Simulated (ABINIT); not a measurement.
# MnI₂: hubbard response calculation (part 1 of 3)

The run: hubbard response calculation of MnI₂ (P-3m1, 3 atoms in the cell). Method and program: Kohn-Sham DFT of a periodic cell, LDA, DFT+U, JTH PAW LDA v2.0, spin-polarised (ABINIT 10.8.3).

The structure derives from an entry of the Crystallography Open Database.

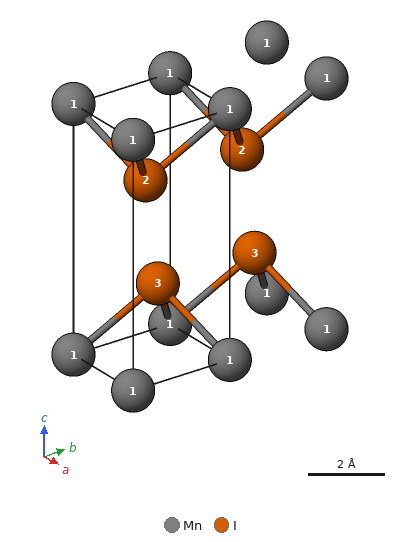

The structure as given in the input (ball-and-stick view of the cell of the calculation, repeated 1 × 2 × 1, seen slightly off an axis; atoms are numbered from 1 in the order of the input). An atom can appear more than once, as a periodic image. Near neighbours in the periodic cell (some may lie outside the picture): Mn has 6 I at 2.95 Å; I has 3 Mn at 2.95 Å.

**Summary**

- outcome: converged
- space group (tolerance 0.01 Å): P-3m1 (164)
- electrons treated: 29
- free energy: −3496.9459 eV
- Fermi energy: −2.395 eV
- gap on the k-point mesh: 0.87 eV
- net moment of the cell: 5.00 μB
- pressure: −3.93 GPa
- largest force (length of the vector): 0.637 eV/Å
- hardware: 1 thread of Intel Xeon (Granite Rapids), 176 GiB of memory available, shared host
- wall time: 3.8 min
- peak memory: 0.17 GiB

**Notes**

Settings chosen away from the usual ones: npulayit set to 2. Points of doubt noted for this run: cell small for linear response; cutoff too low for stress.

**Input file**
```
# Datasets
ndtset 2

# Pseudopotentials
pp_dirpath "./"
pseudos "Mn.LDA_PW-JTH.xml, I.LDA_PW-JTH.xml"

# Structure
structure "poscar:POSCAR"
natom 3

# Plane-wave basis
ecut 22.0
pawecutdg 44.0

# k points
kptopt 2
ngkpt 4 4 2
nshiftk 1
shiftk 0.0 0.0 0.0

# Exchange and correlation
ixc 7

# Bands and occupations
nband 20
occopt 3
tsmear 0.00183747

# Spin
nsppol 2
spinat
     0.0000000000     0.0000000000     4.0000000000
     0.0000000000     0.0000000000     0.0000000000
     0.0000000000     0.0000000000     0.0000000000
nsym 1

# DFT+U
usepawu 1
lpawu 2 -1
upawu 0.0 0.0 eV
jpawu 0.0 0.0 eV
dmatpuopt 2

# SCF cycle
nstep 120
npulayit 2
tolvrs 1.0e-9

# Output
prteig 0
prtebands 0
prtden 0
prtwf 0

# Linear response
irdwfk 1
macro_uj 1
pawujat 1
pawujv1 -0.1 eV
pawujv2 0.1 eV
```

**File POSCAR**
```
MnI2
1.0
    4.1600000000      0.0000000000      0.0000000000
   -2.0800000000      3.6026656797      0.0000000000
    0.0000000000      0.0000000000      6.8200000000
Mn I
1 2
Direct
    0.0000000000      0.0000000000      0.0000000000  Mn
    0.6666666667      0.3333333333      0.7500000000  I
    0.3333333333      0.6666666667      0.2500000000  I
```

**File gs.abi**
```
# Pseudopotentials
pp_dirpath "./"
pseudos "Mn.LDA_PW-JTH.xml, I.LDA_PW-JTH.xml"

# Structure
structure "poscar:POSCAR"
natom 3

# Plane-wave basis
ecut 22.0
pawecutdg 44.0

# k points
kptopt 2
ngkpt 4 4 2
nshiftk 1
shiftk 0.0 0.0 0.0

# Exchange and correlation
ixc 7

# Bands and occupations
nband 20
occopt 3
tsmear 0.00183747

# Spin
nsppol 2
spinat
     0.0000000000     0.0000000000     4.0000000000
     0.0000000000     0.0000000000     0.0000000000
     0.0000000000     0.0000000000     0.0000000000
nsym 1

# DFT+U
usepawu 1
lpawu 2 -1
upawu 0.0 0.0 eV
jpawu 0.0 0.0 eV
dmatpuopt 2

# SCF cycle
nstep 120
npulayit 2
tolvrs 1.0e-9

# Output
prteig 0
prtebands 0
prtden 0
```

Launched with:
```bash
abinit gs.abi > log 2>&1
ln -s gso_WFK runi_DS1_WFK
ln -s gso_WFK runi_DS2_WFK
abinit run.abi > log 2>&1
lruj runo_DS1_LRUJ.nc runo_DS2_LRUJ.nc > lruj.log 2>&1
```

**Log**
```
.Version 10.8.3 of ABINIT
 DATASET    1 : space group P1 (#  1); Bravais aP (primitive triclinic)
================================================================================
 Values of the parameters that define the memory need for DATASET  1.
     intxc =       0    ionmov =       0      iscf =      17    lmnmax =      18
     lnmax =       6     mgfft =      60  mpssoang =       3    mqgrid =    3849
     natom =       3  nloc_mem =       2    nspden =       2   nspinor =       1
    nsppol =       2      nsym =       1    n1xccc =       1    ntypat =       2
    occopt =       3   xclevel =       1
       mpw =        3400          nfft =       77760          nkpt =          20
 PAW method is used; the additional fine FFT grid is defined by:
   mgfftf=        80    nfftf =    184320
================================================================================
================================================================================

 DATASET    2 : space group P1 (#  1); Bravais aP (primitive triclinic)
================================================================================
 Values of the parameters that define the memory need for DATASET  2.
     intxc =       0    ionmov =       0      iscf =      17    lmnmax =      18
     lnmax =       6     mgfft =      60  mpssoang =       3    mqgrid =    3849
     natom =       3  nloc_mem =       2    nspden =       2   nspinor =       1
    nsppol =       2      nsym =       1    n1xccc =       1    ntypat =       2
    occopt =       3   xclevel =       1
       mpw =        3400          nfft =       77760          nkpt =          20
 PAW method is used; the additional fine FFT grid is defined by:
   mgfftf=        80    nfftf =    184320
================================================================================
================================================================================

--------------------------------------------------------------------------------
------------- Echo of variables that govern the present computation ------------
--------------------------------------------------------------------------------
 -outvars: echo values of preprocessed input variables --------
            acell      1.0000000000E+00  1.0000000000E+00  1.0000000000E+00 Bohr
              amu      5.49380500E+01  1.26904470E+02
         atvshift1      -0.00367   -0.00367   -0.00367   -0.00367   -0.00367
                        -0.00367   -0.00367   -0.00367   -0.00367   -0.00367
                         0.00000    0.00000    0.00000    0.00000    0.00000
                         0.00000    0.00000    0.00000    0.00000    0.00000
                         0.00000    0.00000    0.00000    0.00000    0.00000
                         0.00000    0.00000    0.00000    0.00000    0.00000
         atvshift2       0.00367    0.00367    0.00367    0.00367    0.00367
                         0.00367    0.00367    0.00367    0.00367    0.00367
                         0.00000    0.00000    0.00000    0.00000    0.00000
                         0.00000    0.00000    0.00000    0.00000    0.00000
                         0.00000    0.00000    0.00000    0.00000    0.00000
                         0.00000    0.00000    0.00000    0.00000    0.00000
           diemix      4.50000000E-01
             ecut      2.20000000E+01 Hartree
           irdwfk           1
              ixc           7
           jdtset        1    2
           kptopt           2
         kptrlatt        4    0    0      0    4    0      0    0    2
          kptrlen      2.57758644E+01
            lpawu           2      -1
         macro_uj        1
            natom           3
            nband          20
        natvshift        5
           ndtset           2
            ngfft          36      36      60
          ngfftdg          48      48      80
             nkpt          20
         npulayit           2
           nspden           2
           nsppol           2
            nstep         120
             nsym           1
           ntypat           2
           occopt           3
        pawecutdg      4.40000000E+01 Hartree
           pawujv1    -3.6749322176E-03 Hartree
           pawujv2     3.6749322176E-03 Hartree
           prtden           0
        prtebands           0
           prteig           0
            prtwf           0
            rprim      7.8612606838E+00  0.0000000000E+00  0.0000000000E+00
                      -3.9306303419E+00  6.8080514578E+00  0.0000000000E+00
                       0.0000000000E+00  0.0000000000E+00  1.2887932179E+01
          spgroup           1
           spinat      0.0000000000E+00  0.0000000000E+00  4.0000000000E+00
                       0.0000000000E+00  0.0000000000E+00  0.0000000000E+00
                       0.0000000000E+00  0.0000000000E+00  0.0000000000E+00
           tolvrs      1.00000000E-09
           tsmear      1.83747000E-03 Hartree
            typat      1  2  2
          usepawu           1
           useylm           1
           xangst      0.0000000000E+00  0.0000000000E+00  0.0000000000E+00
                       2.0800000002E+00  1.2008885598E+00  5.1150000000E+00
                      -2.0799998919E-10  2.4017771199E+00  1.7050000000E+00
            xcart      0.0000000000E+00  0.0000000000E+00  0.0000000000E+00
                       3.9306303423E+00  2.2693504857E+00  9.6659491340E+00
                      -3.9306301376E-10  4.5387009721E+00  3.2219830447E+00
             xred      0.0000000000E+00  0.0000000000E+00  0.0000000000E+00
                       6.6666666670E-01  3.3333333330E-01  7.5000000000E-01
                       3.3333333330E-01  6.6666666670E-01  2.5000000000E-01
            znucl       25.00000   53.00000

================================================================================

 chkinp: Checking input parameters for consistency, jdtset=   1.

 chkinp: Checking input parameters for consistency, jdtset=   2.

================================================================================
== DATASET  1 ==================================================================

--- !DatasetInfo
iteration_state: {dtset: 1, }
dimensions: {natom: 3, nkpt: 20, mband: 20, nsppol: 2, nspinor: 1, nspden: 2, mpw: 3400, }
cutoff_energies: {ecut:  22.0, pawecutdg:  44.0, }
electrons: {nelect:   2.90000000E+01, charge:   0.00000000E+00, occopt:   3.00000000E+00, tsmear:   1.83747000E-03, }
meta: {optdriver: 0, ionmov: 0, optcell: 0, iscf: 17, paral_kgb: 0, }
...

 Exchange-correlation functional for the present dataset will be:
  LDA: Perdew-Wang 92 LSD fit to Ceperley-Alder data - ixc=7
  J.P.Perdew and Y.Wang, PRB 45, 13244 (1992)

 Real(R)+Recip(G) space primitive vectors, cartesian coordinates (Bohr,Bohr^-1):
 R(1)=  7.8612607  0.0000000  0.0000000  G(1)=  0.1272061  0.0734425  0.0000000
 R(2)= -3.9306303  6.8080515  0.0000000  G(2)=  0.0000000  0.1468849  0.0000000
 R(3)=  0.0000000  0.0000000 12.8879322  G(3)=  0.0000000  0.0000000  0.0775920
 Unit cell volume ucvol=  6.8976042E+02 bohr^3
 Angles (23,13,12)=  9.00000000E+01  9.00000000E+01  1.20000000E+02 degrees

 Coarse grid specifications (used for wave-functions):

 getcut: wavevector=  0.0000  0.0000  0.0000  ngfft=  36  36  60
         ecut(hartree)=     22.000   => boxcut(ratio)=   2.16887

 Fine grid specifications (used for densities):

 getcut: wavevector=  0.0000  0.0000  0.0000  ngfft=  48  48  80
         ecut(hartree)=     44.000   => boxcut(ratio)=   2.04483

--- Pseudopotential description ------------------------------------------------
- pspini: atom type   1  psp file is ./Mn.LDA_PW-JTH.xml
 Pseudopotential format is: paw10
 basis_size (lnmax)=  6 (lmn_size= 18), orbitals=   0   0   1   1   2   2
 Spheres core radius: rc_sph= 2.11191681
 Shapefunction is SIN type: shapef(r)=[sin(pi*r/rshp)/(pi*r/rshp)]**2
 Radius for shape functions =  1.80270168
 Compensation charge density is not taken into account in XC energy/potential

- pspini: atom type   2  psp file is ./I.LDA_PW-JTH.xml
 Pseudopotential format is: paw10
 basis_size (lnmax)=  4 (lmn_size=  8), orbitals=   0   0   1   1
 Spheres core radius: rc_sph= 2.30022271
 Shapefunction is SIN type: shapef(r)=[sin(pi*r/rshp)/(pi*r/rshp)]**2
 Radius for shape functions =  2.10879093
 Compensation charge density is not taken into account in XC energy/potential

   5.60454726E+03                                ecore*ucvol(ha*bohr**3)
--------------------------------------------------------------------------------

-inwffil : will read wavefunctions from disk file runi_DS1_WFK

 ******************************************
 DFT+U Method used: FLL
 ******************************************

================================================================================

--- !BeginCycle
iteration_state: {dtset: 1, }
solver: {iscf: 17, nstep: 120, nline: 4, wfoptalg: 10, }
tolerances: {tolvrs: 1.00E-09, }
...

     iter   Etot(hartree)      deltaE(h)  residm     nres2   difmagsph maxmagsph
 ETOT  1  -128.52779034605    -1.285E+02 1.137E-05 5.513E-03 4.224E+00 4.224E+00
 ETOT  2  -128.52777634098     1.401E-05 8.961E-06 1.253E-03 2.570E-03 4.226E+00
 ETOT  3  -128.52777381250     2.528E-06 4.165E-06 9.586E-05 5.675E-04 4.226E+00
 ETOT  4  -128.52777356418     2.483E-07 6.592E-06 9.240E-06 3.104E-04 4.226E+00
 ETOT  5  -128.52777355204     1.214E-08 3.390E-06 2.636E-06 9.213E-05 4.226E+00
 ETOT  6  -128.52777356473    -1.269E-08 5.754E-06 1.608E-06 3.630E-05 4.226E+00
 ETOT  7  -128.52777357060    -5.872E-09 2.813E-06 1.062E-06 3.767E-06 4.226E+00
 ETOT  8  -128.52777358528    -1.468E-08 4.641E-06 4.154E-07 2.233E-05 4.226E+00
 ETOT  9  -128.52777358867    -3.389E-09 2.277E-06 3.168E-07 5.840E-06 4.226E+00
 ETOT 10  -128.52777359609    -7.423E-09 3.709E-06 1.192E-07 9.962E-06 4.226E+00
 ETOT 11  -128.52777359762    -1.531E-09 1.844E-06 7.589E-08 4.848E-06 4.226E+00
 ETOT 12  -128.52777359916    -1.537E-09 2.987E-06 3.657E-08 2.968E-06 4.226E+00
 ETOT 13  -128.52777360036    -1.202E-09 1.487E-06 5.092E-09 5.372E-06 4.226E+00
 ETOT 14  -128.52777360047    -1.073E-10 2.407E-06 2.076E-09 2.756E-07 4.226E+00
 ETOT 15  -128.52777360052    -4.670E-11 1.199E-06 4.580E-10 9.627E-07 4.226E+00

 At SCF step   15       nres2   =  4.58E-10 < tolvrs=  1.00E-09 =>converged.

 Cartesian components of stress tensor (hartree/bohr^3)
  sigma(1 1)=  1.31383629E-04  sigma(3 2)=  3.16450704E-13
  sigma(2 2)=  1.31383628E-04  sigma(3 1)=  2.15697562E-12
  sigma(3 3)=  1.40322772E-04  sigma(2 1)= -6.46462445E-13

--- !ResultsGS
iteration_state: {dtset: 1, }
comment   : Summary of ground state results
lattice_vectors:
- [  7.8612607,   0.0000000,   0.0000000, ]
- [ -3.9306303,   6.8080515,   0.0000000, ]
- [  0.0000000,   0.0000000,  12.8879322, ]
lattice_lengths: [   7.86126,    7.86126,   12.88793, ]
lattice_angles: [ 90.000,  90.000, 120.000, ] # degrees, (23, 13, 12)
lattice_volume:   6.8976042E+02
convergence: {deltae: -4.670E-11, res2:  4.580E-10, residm:  1.199E-06, diffor: null, }
etotal    :  -1.28527774E+02
entropy   :   0.00000000E+00
fermie    :  -8.88423893E-02
cartesian_stress_tensor: # hartree/bohr^3
- [  1.31383629E-04,  -6.46462445E-13,   2.15697562E-12, ]
- [ -6.46462445E-13,   1.31383628E-04,   3.16450704E-13, ]
- [  2.15697562E-12,   3.16450704E-13,   1.40322772E-04, ]
pressure_GPa:  -3.9531E+00
xred      :
- [  0.0000E+00,   0.0000E+00,   0.0000E+00, Mn]
- [  6.6667E-01,   3.3333E-01,   7.5000E-01,  I]
- [  3.3333E-01,   6.6667E-01,   2.5000E-01,  I]
cartesian_forces: # hartree/bohr
- [ -1.02979005E-09,  -4.22043492E-10,   6.12704900E-09, ]
- [  6.24298280E-10,   2.99995289E-10,   1.24452451E-02, ]
- [  4.05491770E-10,   1.22048203E-10,  -1.24452512E-02, ]
force_length_stats: {min:   6.22730420E-09, max:   1.24452512E-02, mean:   8.29683417E-03, }
...

 Integrated electronic and magnetization densities in atomic spheres:
 ------------------------------------------------------------------------------------------------------------
 Radius=ratsph(iatom), smearing ratsm=  0.0000. Diff(up-dn)=approximate z local magnetic moment.
    Atom    Radius    up_density   dn_density  Total(up+dn)  Diff(up-dn)
    1 Mn   2.11192     8.584859     4.358805     12.943665     4.226054
    2  I   2.30022     2.049351     1.954904      4.004254     0.094447
    3  I   2.30022     2.049351     1.954904      4.004254     0.094447
 ------------------------------------------------------------------------------------------------------------
  Sum:                12.683561     8.268613     20.952174     4.414949
 Total magnetization (from the atomic spheres):                4.414949
 Total magnetization (exact up - dn):                          4.999956

 ---------- DFT+U DATA ---------------------------------------------------

 ====== For Atom     1, occupations for correlated orbitals. lpawu =   2

 Atom   1. Occ. for lpawu and for spin  1 =   4.46080
 Atom   1. Occ. for lpawu and for spin  2 =   0.27344
 => On atom   1,  local Mag. for lpawu is       -4.187358

 == Occupation matrix for correlated orbitals:

 Occupation matrix for spin  1
     0.88981   -0.00000    0.00000   -0.01028    0.00000
    -0.00000    0.89863   -0.00000   -0.00000   -0.01028
     0.00000   -0.00000    0.88392   -0.00000    0.00000
    -0.01028   -0.00000   -0.00000    0.89863   -0.00000
     0.00000   -0.01028    0.00000   -0.00000    0.88981

 Occupation matrix for spin  2
     0.04845   -0.00000   -0.00000   -0.04322    0.00000
    -0.00000    0.07961    0.00000    0.00000   -0.04322
    -0.00000    0.00000    0.01732    0.00000    0.00000
    -0.04322    0.00000    0.00000    0.07961   -0.00000
     0.00000   -0.04322    0.00000   -0.00000    0.04845

 ---------- calculate U, (J) start ----------

 All pawujat  ok and equal to   1
 macro_uj=1 and nspden=2: standard determination of Hubbard U-parameter

*********************************************************************
************************  Linear Response U  ************************

 Info printed for perturbed atom:    1

  Perturbations           Occupations
 --------------- -----------------------------
    alpha [eV]     Unscreened      Screened
 --------------- -----------------------------
   0.0000000000   4.7265198060   4.7265198060
  -0.1000000000   4.7341229310   4.7342347288

                    Scalar response functions:
                    Chi0 [eV^-1]:     -0.16896
                    Chi [eV^-1]:      -0.07715

 The scalar U from the two-point regression scheme is   7.04327 eV.
*********************************************************************
*********************************************************************
Note: For more reliable linear regressions of the response
matrices, it is advised that you have more than two points.
See the LRUJ protocol for more information.

 URES      ii    nat       r_max    U(J)[eV]   U_ASA[eV]   U_inf[eV]
 URES       1      1     0.00000     1.76082     1.35529     1.13188
 URES       2      8    15.59960     6.17373     4.75189     3.96856
 URES       3     27    17.93620     6.78274     5.22064     4.36005
 URES       4     64    31.19920     6.93325     5.33648     4.45679
 URES       5    125    33.56760     6.98693     5.37780     4.49130
 URES       6    216    46.79890     7.01067     5.39607     4.50656
```
